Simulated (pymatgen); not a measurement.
# X-ray and neutron powder patterns of LiTi₂S₄

LiTi₂S₄ (space group Fd3̄m, No. 227), a = 10.168 Å (computed by DFT). The two patterns below are simulations from the same structure, for Co Kα radiation (1.7903 Å) and neutrons of 1 Å (without magnetic scattering). The axis d doesn’t depend on the wavelength, so lines of the same planes stand at the same place.

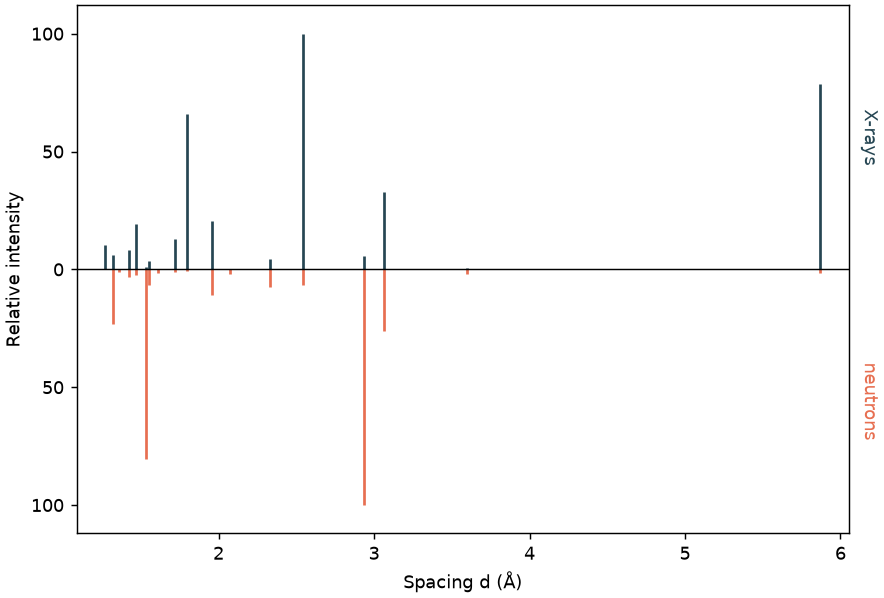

In the range that both cover, (400) (d = 2.542 Å) is the strongest line with X-rays and (222) (d = 2.935 Å) with neutrons. (222) goes from 6 % with X-rays to 100 % with neutrons. (400) goes from 100 % with X-rays to 7 % with neutrons. X-rays scatter from electrons, so Ti with 22 of them outweighs Li with 3, and the atoms' scattering falls off towards small d. Neutrons scatter from nuclei, without such a fall-off, and with scattering lengths that have nothing to do with the number of electrons: −3.4 fm for Ti, 2.8 fm for S and −1.9 fm for Li. The negative sign of Ti and Li means a phase opposite to that of the other nuclei. Both patterns are scaled to their strongest line in the range shown; lines under about 0.5 % are missing. The run says nothing on whether this crystal structure is the stable one.

Wall times of the underlying runs (pymatgen, LiTi2S4), all on 1 thread of Arm Neoverse N1, shared host:

| run | wall time |
| --- | --- |
| X-ray powder pattern | 2.9 s |
| neutron powder pattern | 5.3 s |
